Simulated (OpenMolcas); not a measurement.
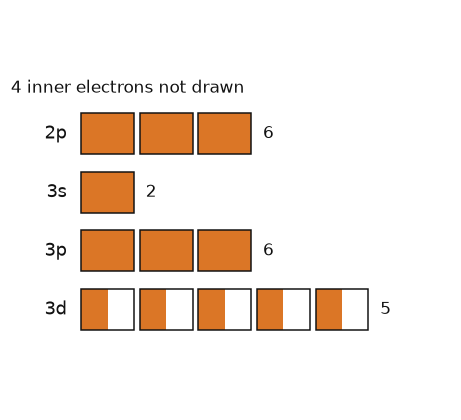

*The outer shells of the leading configuration of the lowest level: a box for each of the 2l + 1 orbitals, shaded by the share of the shell that is filled, with the electron count at the right.*

Multiconfigurational calculation, with input and output: Mn²⁺

System: Mn²⁺, among 4 point charges of −1 e at 1.71 Å, square (D4h), whose field is part of the energies.
Method: state-averaged SS-CASPT2, IPEA shift 0.25, imaginary shift 0.1 hartree, closed shells 3s 3p correlated, active space 5 electrons in the shell 3d, basis ANO-RCC-VDZP, DKH2 scalar Hamiltonian, spin-orbit coupling by RASSI with atomic mean-field integrals (OpenMolcas).

**The input**
```
&GATEWAY
Coord
1

Mn 0.0 0.0 0.0
Basis=ANO-RCC-VDZP
Group=XYZ
NoMove
AngMom=0.0 0.0 0.0
AMFI
XField
2 Angstrom 0
1.710000 0.000000 0.000000 -1.000000
0.000000 1.710000 0.000000 -1.000000
&SEWARD
&RASSCF
FileOrb=start.orb
Symmetry=1
Spin=6
nActEl=5 0 0
Inactive=3 6
Ras2=5 0
CIRoot=1 1 1
SDav=1
CIMx=300
Iter=120 100
PrWF=0.3
OrbListing=Nothing
MaxOrb=0
>>> COPY $Project.JobIph JOB001
&RASSCF
FileOrb=start.orb
Symmetry=1
Spin=4
nActEl=5 0 0
Inactive=3 6
Ras2=5 0
CIRoot=24 24 1
SDav=24
CIMx=300
Iter=120 100
PrWF=0.3
OrbListing=Nothing
MaxOrb=0
>>> COPY $Project.JobIph JOB002
&RASSCF
FileOrb=start.orb
Symmetry=1
Spin=2
nActEl=5 0 0
Inactive=3 6
Ras2=5 0
CIRoot=75 75 1
SDav=75
CIMx=300
Iter=120 100
PrWF=0.3
OrbListing=Nothing
MaxOrb=0
>>> COPY $Project.JobIph JOB003
&RASSI
NrOfJobIphs=3 1 24 75
1
1 2 3 4 5 6 7 8 9 10 11 12 13 14 15 16 17 18 19 20 21 22 23 24
1 2 3 4 5 6 7 8 9 10 11 12 13 14 15 16 17 18 19 20 21 22 23 24 25 26 27
28 29 30 31 32 33 34 35 36 37 38 39 40 41 42 43 44 45 46 47 48 49 50 51
52 53 54 55 56 57 58 59 60 61 62 63 64 65 66 67 68 69 70 71 72 73 74 75
IphNames
JOB001
JOB002
JOB003
EJob
SpinOrbit
DIPRint=1.0
SOCoupling=1000.0
Subsets=2
Property=9
'ANGMOM' 1 'ANGMOM' 2 'ANGMOM' 3 'MLTPL  1' 1 'MLTPL  1' 2 'MLTPL  1' 3
'AMFI' 1 'AMFI' 2 'AMFI' 3
SOProperty=3
'ANGMOM' 1 'ANGMOM' 2 'ANGMOM' 3
>>> COPY JOB001 $Project.JobIph
&CASPT2
Multistate=1 1
Frozen=2 3
IPEA=0.25
Imaginary=0.1
MaxIter=60
WThr=0.0 0.3 0.05
PrWF=0.5
NoMix
>>> COPY JOB002 $Project.JobIph
&CASPT2
Multistate=24 1 2 3 4 5 6 7 8 9 10 11 12 13 14 15 16 17 18 19 20 21 22
23 24
NoMult
Frozen=2 3
IPEA=0.25
Imaginary=0.1
MaxIter=60
WThr=0.0 0.3 0.05
PrWF=0.5
NoMix
>>> COPY JOB003 $Project.JobIph
&CASPT2
Multistate=75 1 2 3 4 5 6 7 8 9 10 11 12 13 14 15 16 17 18 19 20 21 22
23 24 25 26 27 28 29 30 31 32 33 34 35 36 37 38 39 40 41 42 43 44 45 46
47 48 49 50 51 52 53 54 55 56 57 58 59 60 61 62 63 64 65 66 67 68 69 70
71 72 73 74 75
NoMult
Frozen=2 3
IPEA=0.25
Imaginary=0.1
MaxIter=60
WThr=0.0 0.3 0.05
PrWF=0.5
NoMix
```

The file start.orb holds starting orbitals from an earlier step. A driver script formed the levels outside the program, from RASSI's spin-orbit matrix and the CASPT2 energies (for multi-state variants, the effective Hamiltonian), averaged over the components of each term or state. The log and the time are those of the CASPT2 step.

Launched with:
```bash
OMP_NUM_THREADS=1 MOLCAS_MEM=1689 MOLCAS_PROJECT=a pymolcas a.inp > a.log  # once for each step of the input, in one work folder
```

**The program's output (extracts)**
```
--- CASPT2 ---
Orbital specifications:
      -----------------------

      Symmetry species                           1   2
                                                ag  au
      Frozen orbitals                            2   3
      Inactive orbitals                          1   3
      Active orbitals                            5   0
      Secondary orbitals                         7  13
      Deleted orbitals                           0   0
      Number of basis functions                 15  19
Type of calculation                        SS-CASPT2
      Fock operator                              state-specific
      IPEA shift                                 0.25
      Real shift                                 0.00
      Imaginary shift                            0.10
      The input orbitals will be transformed to quasi-canonical
Reference energy:       -1159.0997531601
      E2 (Non-variational):      -0.3111145584
      Shift correction:          -0.0002744161
      E2 (Variational):          -0.3113889746
      Total energy:           -1159.4111421346
      Residual norm:              0.0000008581
      Reference weight:           0.94250
      Contributions to the CASPT2 correlation energy
      Active & Virtual Only:         -0.0699052168
      One Inactive Excited:          -0.1519579924
      Two Inactive Excited:          -0.0892513492
::    CASPT2 Root  1     Total energy:  -1159.41114213
--- CASPT2 ---
Orbital specifications:
      -----------------------

      Symmetry species                           1   2
                                                ag  au
      Frozen orbitals                            2   3
      Inactive orbitals                          1   3
      Active orbitals                            5   0
      Secondary orbitals                         7  13
      Deleted orbitals                           0   0
      Number of basis functions                 15  19
Type of calculation                        SS-CASPT2
      Fock operator                              state-specific
      IPEA shift                                 0.25
      Real shift                                 0.00
      Imaginary shift                            0.10
      The input orbitals will be transformed to quasi-canonical
Reference energy:       -1158.9857720112
      E2 (Non-variational):      -0.3361586679
      Shift correction:          -0.0002187474
      E2 (Variational):          -0.3363774154
      Total energy:           -1159.3221494266
      Residual norm:              0.0000006167
      Reference weight:           0.93596
      Contributions to the CASPT2 correlation energy
      Active & Virtual Only:         -0.0856886992
      One Inactive Excited:          -0.1578872194
      Two Inactive Excited:          -0.0925827494
Reference energy:       -1158.9807165198
      E2 (Non-variational):      -0.3276295387
      Shift correction:          -0.0003202104
      E2 (Variational):          -0.3279497492
      Total energy:           -1159.3086662690
      Residual norm:              0.0000001443
      Reference weight:           0.93940
      Contributions to the CASPT2 correlation energy
      Active & Virtual Only:         -0.0795040844
      One Inactive Excited:          -0.1557814648
      Two Inactive Excited:          -0.0923439896
::    CASPT2 Root  1     Total energy:  -1159.32214943
::    CASPT2 Root  2     Total energy:  -1159.30866627
::    CASPT2 Root  3     Total energy:  -1159.30866626
::    CASPT2 Root  4     Total energy:  -1159.30353516
::    CASPT2 Root  5     Total energy:  -1159.29202882
::    CASPT2 Root  6     Total energy:  -1159.29188499
::    CASPT2 Root  7     Total energy:  -1159.29188497
::    CASPT2 Root  8     Total energy:  -1159.28633417
::    CASPT2 Root  9     Total energy:  -1159.29268323
::    CASPT2 Root 10     Total energy:  -1159.29268324
::    CASPT2 Root 11     Total energy:  -1159.27850041
::    CASPT2 Root 12     Total energy:  -1159.27361444
::    CASPT2 Root 13     Total energy:  -1159.27201383
::    CASPT2 Root 14     Total energy:  -1159.25420803
::    CASPT2 Root 15     Total energy:  -1159.24330867
::    CASPT2 Root 16     Total energy:  -1159.23785423
::    CASPT2 Root 17     Total energy:  -1159.23785424
::    CASPT2 Root 18     Total energy:  -1159.19867329
::    CASPT2 Root 19     Total energy:  -1159.18637338
::    CASPT2 Root 20     Total energy:  -1159.18637339
::    CASPT2 Root 21     Total energy:  -1159.16511086
::    CASPT2 Root 22     Total energy:  -1159.15380797
::    CASPT2 Root 23     Total energy:  -1159.15380798
::    CASPT2 Root 24     Total energy:  -1159.13210734
--- CASPT2 ---
Orbital specifications:
      -----------------------

      Symmetry species                           1   2
                                                ag  au
      Frozen orbitals                            2   3
      Inactive orbitals                          1   3
      Active orbitals                            5   0
      Secondary orbitals                         7  13
      Deleted orbitals                           0   0
      Number of basis functions                 15  19
Type of calculation                        SS-CASPT2
      Fock operator                              state-specific
      IPEA shift                                 0.25
      Real shift                                 0.00
      Imaginary shift                            0.10
      The input orbitals will be transformed to quasi-canonical
Reference energy:       -1158.9156163792
      E2 (Non-variational):      -0.3303451450
      Shift correction:          -0.0003190171
      E2 (Variational):          -0.3306641621
      Total energy:           -1159.2462805413
      Residual norm:              0.0000006742
      Reference weight:           0.93871
      Contributions to the CASPT2 correlation energy
      Active & Virtual Only:         -0.0790575178
      One Inactive Excited:          -0.1643706018
      Two Inactive Excited:          -0.0869170254
Reference energy:       -1158.9156163792
      E2 (Non-variational):      -0.3303451385
      Shift correction:          -0.0003190172
      E2 (Variational):          -0.3306641557
      Total energy:           -1159.2462805349
      Residual norm:              0.0000006742
      Reference weight:           0.93871
      Contributions to the CASPT2 correlation energy
      Active & Virtual Only:         -0.0790575111
      One Inactive Excited:          -0.1643706019
      Two Inactive Excited:          -0.0869170255
::    CASPT2 Root  1     Total energy:  -1159.24628054
::    CASPT2 Root  2     Total energy:  -1159.24628053
::    CASPT2 Root  3     Total energy:  -1159.25035947
::    CASPT2 Root  4     Total energy:  -1159.24514022
::    CASPT2 Root  5     Total energy:  -1159.25374888
::    CASPT2 Root  6     Total energy:  -1159.24567743
::    CASPT2 Root  7     Total energy:  -1159.24567743
::    CASPT2 Root  8     Total energy:  -1159.24360656
::    CASPT2 Root  9     Total energy:  -1159.23888629
::    CASPT2 Root 10     Total energy:  -1159.23930133
::    CASPT2 Root 11     Total energy:  -1159.23930133
::    CASPT2 Root 12     Total energy:  -1159.23714896
::    CASPT2 Root 13     Total energy:  -1159.23158826
::    CASPT2 Root 14     Total energy:  -1159.23859990
::    CASPT2 Root 15     Total energy:  -1159.23859991
::    CASPT2 Root 16     Total energy:  -1159.23925191
::    CASPT2 Root 17     Total energy:  -1159.23039135
::    CASPT2 Root 18     Total energy:  -1159.23398421
::    CASPT2 Root 19     Total energy:  -1159.23075732
::    CASPT2 Root 20     Total energy:  -1159.23075732
::    CASPT2 Root 21     Total energy:  -1159.22861782
::    CASPT2 Root 22     Total energy:  -1159.22399657
::    CASPT2 Root 23     Total energy:  -1159.22399656
::    CASPT2 Root 24     Total energy:  -1159.22432547
::    CASPT2 Root 25     Total energy:  -1159.21750922
::    CASPT2 Root 26     Total energy:  -1159.20819477
::    CASPT2 Root 27     Total energy:  -1159.21723437
::    CASPT2 Root 28     Total energy:  -1159.21348752
::    CASPT2 Root 29     Total energy:  -1159.21348752
::    CASPT2 Root 30     Total energy:  -1159.20980068
```

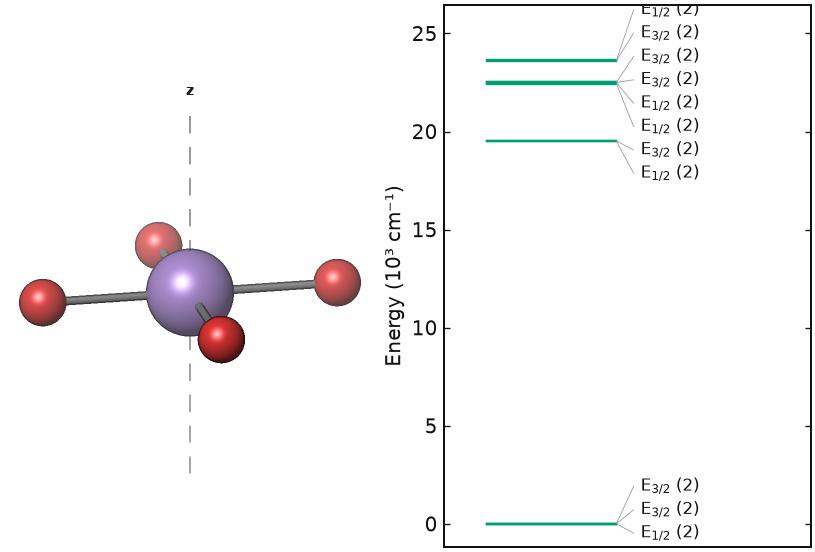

*Mn²⁺ (3d⁵) among 4 point charges of −1 e at 1.71 Å, arranged as: square (D4h), with its levels. Labels give the representation in O, Td, D4 or D3 as the site allows (double group for half-integer spin) where it could be assigned and, in brackets, the degeneracy; spin-free states, where drawn, share the zero of the spin-orbit levels.*

The ground level is E₁/₂, a Kramers doublet, 100 % from states of spin multiplicity 6. Its principal g values are 2.00, 6.01 and 6.01, easy-plane. The next level lies at 0.23 cm⁻¹ (E₃/₂).

**Summary**

- outcome: converged
- energy of the lowest spin-free term: −1159.41114 hartree
- energy of the lowest spin-orbit level: −1159.41122 hartree
- CASPT2 correlation energy: −0.3114 hartree
- largest spread among components of a term: 0.0 cm⁻¹
- lowest reference weight: 0.927
- hardware: 1 thread of Intel Xeon (Granite Rapids), 192 GiB of memory available, shared host
- wall time: 3.8 s

**Notes**

Caveats: point charges lack covalency, field too small at true ligand charges; small active space favours high spin, ground spin may be wrong.
